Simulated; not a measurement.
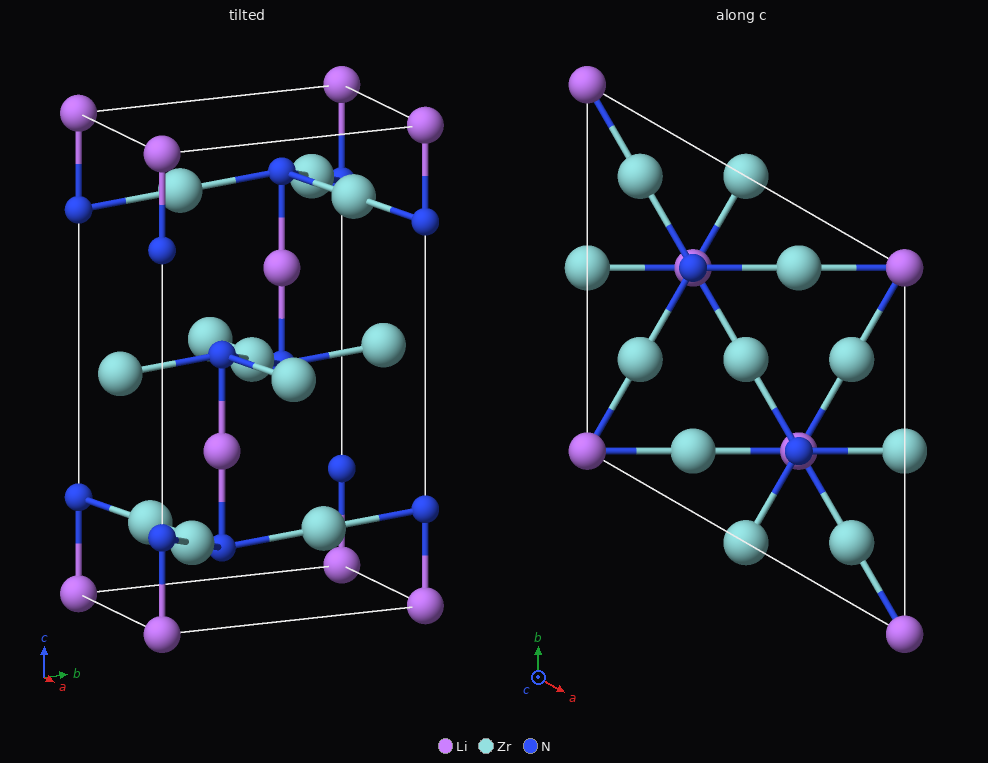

Shown here is a ball-and-stick view of the crystal, taken slightly off an axis and along the c axis. Atoms at the boundary of the conventional unit cell (the box) are drawn once for each face, edge or corner they touch. Cell: a = 7.13 Å, b = 7.13 Å, c = 9.53 Å, α = 90.00°, β = 90.00°, γ = 120.00°.

The initial geometry was a structure type filled with these elements by a generator (whether the compound takes this form wasn't checked). Earlier steps of the study, as a rule a relaxation of our own, may have changed the cell and positions, so they can lie some per cent off the listed ones. A calculation with the program used it as input.

Question: What can be read from this drawing?

Answer: Its composition is LiZr3N2. Space group R-3m (No. 166), lattice rhombohedral (trigonal R). Cell content 3 Li, 9 Zr, 6 N; Z = 3. The neighbours of Li are two N in a linear arrangement at about 1.9 Å. Zr is linked to two N in a linear arrangement at about 2.1 Å. Each N atom is coordinated by three Zr and one Li (about 2.1 Å to Zr, 1.9 Å to Li). Not all metal-metal contacts are counted. With all bonds counted the structure is a three-dimensional framework. Leaving out the bonds to Li, what remains is Zr3N2 layers parallel to (001).

Results below were computed with DFT PBE, scalar-relativistic, plane waves, PAW; the settings were a basis cut at 420 eV, k-points about 0.20 Å⁻¹ apart, Gaussian smearing of 0.1 eV, no spin polarisation.

Question: How large a gap does the method give, if there is one?

Answer: A metal: bands cross the Fermi level.

Question: What net charge does each kind of atom have (Bader)?

Answer: Li +0.76 e; Zr +1.01 e; N -1.90 e.

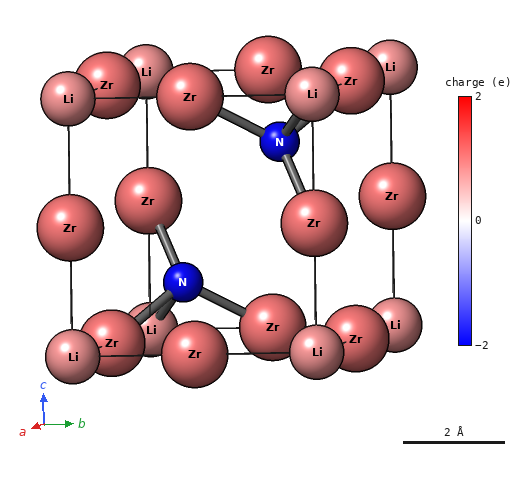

The atoms coloured by those charges. The run's cell of 6 atoms is drawn, so axes and origin can differ from the first picture.

Question: Does this geometry sit at a stationary point of the energy?

Answer: Yes. All forces vanish to within 0.01 eV/Å. The pressure is 0.0 GPa, close to zero.

Timing: the PBE single point behind this (6 atoms in its input) needed 4.7 min of wall time on one thread of Intel Xeon at 2.5 GHz (Skylake/Cascade Lake), with a peak memory of 0.6 GiB. Launch command: `dft run input.yaml --threads 1 --pin off --max-ram 2560MiB --backend cpu --events-out ev --progress --plain --runs-dir out`. The host was shared, and the program was a development build.
